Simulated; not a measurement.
**NbC: field-gradient calculation**

The run: field-gradient calculation of NbC (I4/mmm, 2 atoms in the cell). Method and program: DFT, PBEsol, PAW with the program's default frozen-core files, scalar-relativistic, no spin polarisation.

The structure derives from an entry of the Crystallography Open Database. It belongs to a series of runs on one base structure; here: equal xx and yy strain of +1 %, PAW files. Figures and captions count atoms from 1; the log counts them from 0 in places.

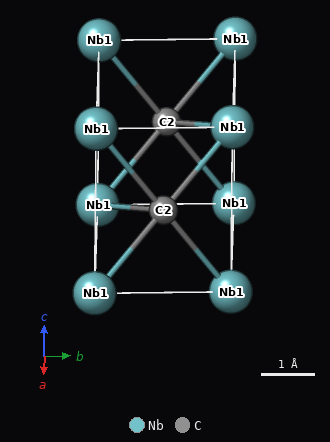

Figure 1. The structure (ball-and-stick view of the reduced cell, seen at an oblique angle; atoms are numbered from 1 in the order of the input). Near neighbours in the crystal (not all of them lie inside the picture): Nb has 6 C at 2.20 to 2.22 Å; C has 6 Nb at 2.20 to 2.22 Å.

### The input
```yaml
crystal:
  lattice:
    - [0.0, 2.222, 2.2]
    - [2.222, 0.0, 2.2]
    - [2.222, 2.222, 0.0]
  atoms:
    - { symbol: Nb, position: [0.0, 0.0, 0.0] }
    - { symbol: C, position: [0.5, 0.5, 0.5] }
kpoints:
  mp_grid: { grid: [14, 14, 14] }
scf:
  occupations: { method: fermi_dirac, width: 0.08 }
hamiltonian:
  xc: pbesol
  pseudopotentials: { kind: paw }
output:
  forces: true
  stress: true
  eigenvalues: true
  efg: { contact_densities: true }
  write_density: true
  write_potential: true
  elf: true
  volumetric_format: npy
```

Hardware: 1 thread of Intel Xeon (Granite Rapids), 32 GiB of memory available, shared host.

Command:
```bash
dft run input.yaml --threads 1 --pin off --max-ram 3072MiB --backend cpu --events-out ev --progress --plain --runs-dir out
```

### The program's output
```
Nb: output.efg is read without spin–orbit coupling, which moves field gradients at and beside such atoms by some per cent and up to a factor of two; PAW files take it under magnetization.noncollinear and magnetization.spin_orbit
Engine: dft, x86_64-unknown-linux-gnu
Pseudopotentials: kind: paw
Pseudopotential: Nb, paw, valence charge 13, recommended cutoff 420 eV (normal), Nb.paw
Pseudopotential: C, paw, valence charge 4, recommended cutoff 420 eV (normal), C.paw
Functional definition: PBEsol
  exchange = pbesol_x
  correlation = pbesol_c
Crystal: 2 atoms, lattice volume = 21.724 Å³
Basis set: ecut = 420 eV, 411 PW (Γ), exchange–correlation on 48×48×48 points (8 copies of the dense FFT grid, shifted against one another)
Bands: 13, of which v1, the nominal top of the filled ones, is band 9 counted from 1 (8 counted from 0)
Symmetry: 16 space group operations
Space group: I4/mmm (ITA 139), of the structure as read, at distance tolerance 2.8e-5 Å
k-points: 244 of 2744
Non-local potential: Nb, projectors of the file, l = 0: 3, l = 1: 2, l = 2: 2, l = 3: 1
Non-local potential: C, projectors of the file, l = 0: 2, l = 1: 2, l = 2: 1
PAW form: soft (Blöchl's): semilocal exchange-correlation on the pseudo side does not see the compensation charge
PAW frozen core: Nb, regenerated for the run's functional, and the local potential with it (the file was generated under x = pbe(κ = 0.804, μ = 0.2195149727645171), c = pbe(β = 0.06672455060314922))
PAW frozen core: C, regenerated for the run's functional, and the local potential with it (the file was generated under x = pbe(κ = 0.804, μ = 0.2195149727645171), c = pbe(β = 0.06672455060314922))
PAW one-centre angular grid: Nb, 590 points (default); XC on 64 Gauss nodes
PAW one-centre angular grid: C, 110 points (default); XC on 64 Gauss nodes
Initial density: superposition of atomic densities (neutral atoms: chi_scale 0, normalization atom), corrected by the library's trained network
Initial wavefunctions: pseudopotential atomic-orbital guess
Functional: x = pbesol(κ = 0.804, μ = 0.12345679012345678), c = pbesol(β = 0.046)
SCF iter   1: F=—  HF=-4743.388786 eV  |F-HF|=—  |Δ(HF+E_count)|=         —  Δρ=5.95e-3  dr2=7.47e-3  ethr=1.77e-3  ⟨swp⟩=5.1  Hψ=37722  notcnv=0  defer=33
automatic band count: the SCF goes on with 17 bands, as 13 were too few: the levels above may hold too much charge
preconditioner: auto → none  [metal: Δε(μ)=0.071 eV  Ē_g=14.242 eV  σ=0.080 eV  W_gap=0.21  n_scr=8 (ndim 8)  ℏωp=23.9 eV  f_vac=0.000  D(μ)=0.65/eV (n_scr^D=0)  sad-step TF]
SCF iter   2: F=—  HF=-4743.387570 eV  |F-HF|=—  |Δ(HF+E_count)|=   1.22e-3  Δρ=3.91e-3  dr2=3.54e-3  ethr=4.40e-5  ⟨swp⟩=1.0  Hψ=6100  notcnv=0  defer=46
SCF iter   3: F=—  HF=-4743.386719 eV  |F-HF|=—  |Δ(HF+E_count)|=   8.50e-4  Δρ=4.89e-4  dr2=3.64e-5  ethr=2.08e-5  ⟨swp⟩=1.9  Hψ=4122  notcnv=0  defer=47
SCF iter   4: F=—  HF=-4743.386707 eV  |F-HF|=—  |Δ(HF+E_count)|=   1.20e-5  Δρ=9.96e-5  dr2=1.43e-6  ethr=2.14e-7  ⟨swp⟩=2.8  Hψ=5772  notcnv=0  defer=47
iter 5 did not close the SCF: its close was put off for the readings that it lacked (scf_convergence_deferred on its scf_iter line)
SCF iter   5: F=-4743.386707 eV  HF=-4743.386707 eV  |F-HF|=1.45e-8  |Δ(HF+E_count)|=   1.03e-7  Δρ=1.22e-5  dr2=2.22e-8  ethr=8.43e-9  ⟨swp⟩=1.6  Hψ=3924  notcnv=0  defer=47
SCF iter   6: F=-4743.386707 eV  HF=-4743.386707 eV  |F-HF|=3.91e-11  |Δ(HF+E_count)|=   8.19e-9  Δρ=1.23e-6  dr2=1.26e-10  ethr=1.30e-10  ⟨swp⟩=8.0  Hψ=22095  notcnv=0
SCF 1 converged in 6 iterations: F = -4743.386707 eV  dr2 = 1.26e-10
  greatest PAW one-centre occupation: 0.998 electrons in one spin orbital (limit 2), on the Nb atom at site 0 (counted from 0), in its partial waves of l = 0
```

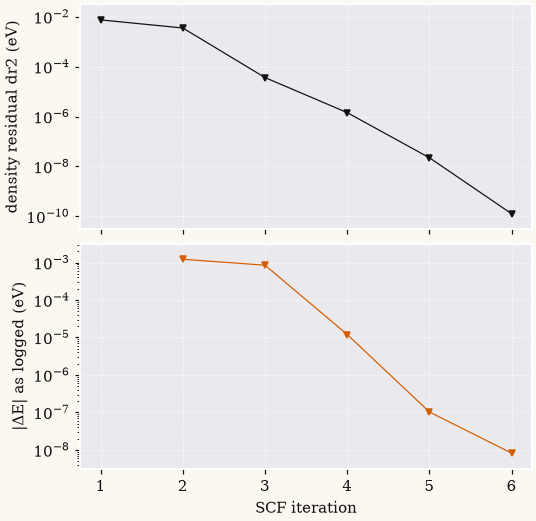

Figure 2. Convergence of the self-consistent field: density residual dr2 and size of the energy change against the SCF iteration. The residual falls at every step.

```
SCF converged after 6 iterations
Free energy (F): -4743.386707 eV
Harris-Foulkes:  -4743.386707 eV  (|F-HF|=3.91e-11)
Internal energy: -4743.372546 eV  (E = F + TS)
E sigma→0 (E₀):  -4743.379627 eV
Entropy (-TS):   -0.014161 eV (-7.081 meV/atom)
Fermi energy:    19.287595 eV
--- Per-component energies (eV) ---
  E_band       = -24.822626
  E_kinetic    = 486.355328
  E_local      = -684.698606  (includes V_loc(G=0)·N_el)
  E_nonlocal   = 145.749909
  E_hartree    = 208.263253
  E_xc         = -224.366860
  E_vxc        = -274.728417  (∫ρ·V_xc dr)
  E_paw        = -3111.944139  (= ΣΔE_a)
  E_vpaw       = -114.027192  (= ΣTr[D̂ρ^β])
  E_aug_tail   = 0.000013  (compensation charges beyond the density's cutoff)
  E_ewald      = -1562.941252
  E_core_change = 0.209809  (= ΣΔE_core)
  E_smearing   = -0.014161  (= −TS)
  E_closure    = -0.000000  (closes the sum)
  Σ components = -4743.386707   (vs F -4743.386707, Δ=0.00e0)
--- Forces (eV/Å), atoms counted from 1 ---
  atom   1  Nb     0.00000000     0.00000000     0.00000000
  atom   2  C      0.00000000     0.00000000     0.00000000
  max |Σ_I F_I| component: 6.31e-30 eV/Å
--- Stress (GPa, compression-positive) ---
        2.567286       0.000000       0.000000
        0.000000       2.567286       0.000000
        0.000000       0.000000       8.952699
  P = ⅓ Tr σ = 4.6958 GPa (46.958 kbar)
--- PAW observables at the nuclei: V_zz in 10²¹ V/m², potentials from the cell's mean, atoms counted from 1 ---
  atom   1  Nb V_zz =    -1.893733   η = 0.0000   by run symmetry: allowed
            electrostatic potential = -6145.075160 V   contact ρ = 540033.156049 e/Å³
  atom   2  C  V_zz =    -0.156778   η = 0.0000   by run symmetry: allowed
            electrostatic potential = -426.871364 V   contact ρ = 862.141769 e/Å³
--- Band table (eV; the first three rows and the last of 244) ---
  k-point 0: bands = ["-36.3084", "-12.0390", "-12.0390", "-12.0382", "5.6925", "17.8341", "17.8341", "17.9453", "18.9972", "18.9972", "19.0587", "19.5672", "19.6760", "27.1922", "29.1127", "41.8077", "42.0427"]
  k-point 1: bands = ["-36.3024", "-12.0888", "-12.0439", "-12.0427", "5.8286", "17.2836", "17.5814", "17.6609", "18.3629", "18.4022", "19.3492", "20.7219", "20.8270", "27.4289", "29.4421", "40.8319", "41.3257"]
  k-point 2: bands = ["-36.2854", "-12.2270", "-12.0576", "-12.0543", "6.2201", "16.2159", "16.6214", "16.6806", "18.5713", "18.6060", "19.7822", "22.2574", "22.3801", "28.0085", "30.3181", "39.0273", "39.7514"]
  k-point 243: bands = ["-36.1408", "-12.8654", "-12.3693", "-12.3693", "7.0162", "14.8715", "15.4872", "17.9024", "17.9024", "21.3528", "22.6554", "22.6554", "26.1992", "29.5657", "31.4523", "37.4324", "37.6414"]
```

### File rho_z.tsv
```
# z_ang	rho[e/angstrom^3]
# format = dft-planar-average/11
# lattice	0.000000000	2.222000000	2.200000000
# lattice	2.222000000	0.000000000	2.200000000
# lattice	2.222000000	2.222000000	0.000000000
# sites	2
# site	41	0.000000000	0.000000000	0.000000000
# site	6	2.222000000	2.222000000	2.200000000
0.000000	1.183380e0
0.130933	1.169526e0
0.261865	1.123265e0
0.392798	1.037971e0
0.523730	9.189555e-1
0.654663	7.880492e-1
0.785596	6.736481e-1
0.916528	5.955871e-1
1.047461	5.570857e-1
1.178393	5.474750e-1
1.309326	5.512385e-1
1.440259	5.566490e-1
1.571191	5.587490e-1
1.702124	5.566490e-1
1.833056	5.512385e-1
1.963989	5.474750e-1
2.094922	5.570857e-1
2.225854	5.955871e-1
2.356787	6.736481e-1
2.487720	7.880492e-1
2.618652	9.189555e-1
2.749585	1.037971e0
2.880517	1.123265e0
3.011450	1.169526e0
```

### File v_z.tsv
```
# z_ang	v_es[eV]	v_tot[eV]
# format = dft-planar-average/11
# xc	pbesol
# density_cutoff_ev	1680
# datasets	Nb=:simpson_from_first_knot:soft:shift=-741135	C=:simpson_from_first_knot:soft:shift=-124771
# lattice	0.000000000	2.222000000	2.200000000
# lattice	2.222000000	0.000000000	2.200000000
# lattice	2.222000000	2.222000000	0.000000000
# sites	2
# site	41	0.000000000	0.000000000	0.000000000
# site	6	2.222000000	2.222000000	2.200000000
0.000000	-1.458666e0	-1.582034e1
0.130933	-1.051109e0	-1.537562e1
0.261865	1.211512e-1	-1.408648e1
0.392798	1.921368e0	-1.208536e1
0.523730	4.132710e0	-9.604259e0
0.654663	6.481793e0	-6.952546e0
0.785596	8.575114e0	-4.565637e0
0.916528	9.983354e0	-2.906505e0
1.047461	1.057364e1	-2.132633e0
1.178393	1.049790e1	-2.110923e0
1.309326	1.003259e1	-2.564113e0
1.440259	9.530489e0	-3.100636e0
1.571191	9.319928e0	-3.332495e0
1.702124	9.530489e0	-3.100636e0
1.833056	1.003259e1	-2.564113e0
1.963989	1.049790e1	-2.110923e0
2.094922	1.057364e1	-2.132633e0
2.225854	9.983354e0	-2.906505e0
2.356787	8.575114e0	-4.565637e0
2.487720	6.481793e0	-6.952546e0
2.618652	4.132710e0	-9.604259e0
2.749585	1.921368e0	-1.208536e1
2.880517	1.211512e-1	-1.408648e1
3.011450	-1.051109e0	-1.537562e1
```

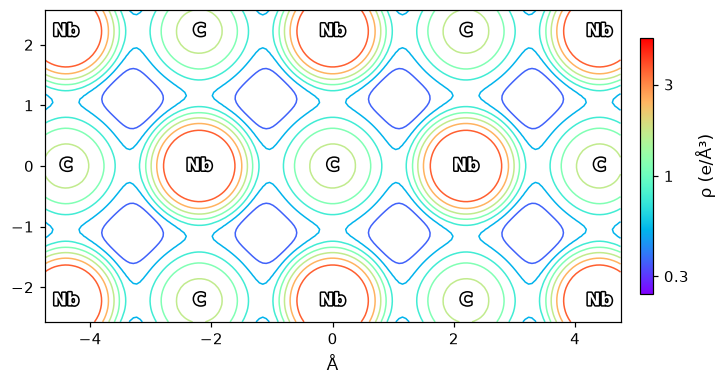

Figure 3. Valence electron density on the (110) plane of the conventional cell. The section cuts through Nb and C sites. Nb–C (2.20 Å): ρ is about 0.61 e/Å³ halfway. Away from the nuclei the density in this plane falls to 0.24 e/Å³ at its lowest. The fields are those of the smooth PAW valence density.

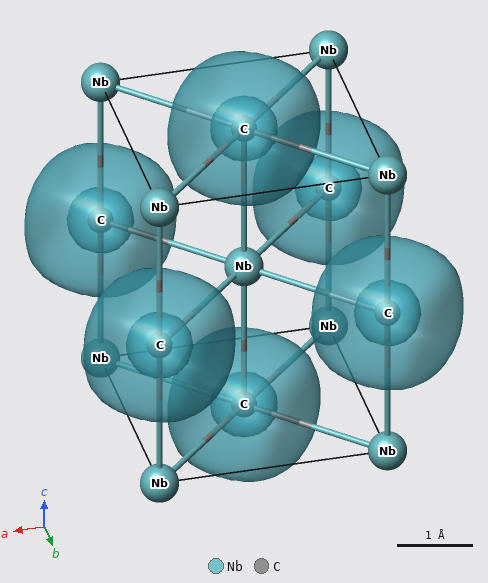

Figure 4. Isosurface of the ELF at 0.6 (cyan), seen at an oblique angle. Only the valence region is drawn (cores and ρ < 0.01 e/Å³ removed). Sticks mark near contacts. The outline is the cell set on symmetry axes. Values along the shortest contacts: Nb–C (2.20 Å): the ELF is about 0.25 at the midpoint (a polar contact without a shared pair, in a metal).

### Summary

| quantity | value |
| --- | --- |
| outcome | converged |
| space group (tolerance 0.01 Å) | I4/mmm (139) |
| electrons treated | 17 |
| free energy | −4743.3867 eV |
| Fermi energy | 19.288 eV |
| pressure | 4.70 GPa |
| field gradient V_zz (10²¹ V/m²) | Nb −1.89, C −0.16 |
| largest force (length of the vector) | under 0.001 eV/Å |
| wall time | 5.3 s |
| peak memory | 0.47 GiB |

### Remarks

Warnings of the run: the field gradients leave out spin–orbit coupling.
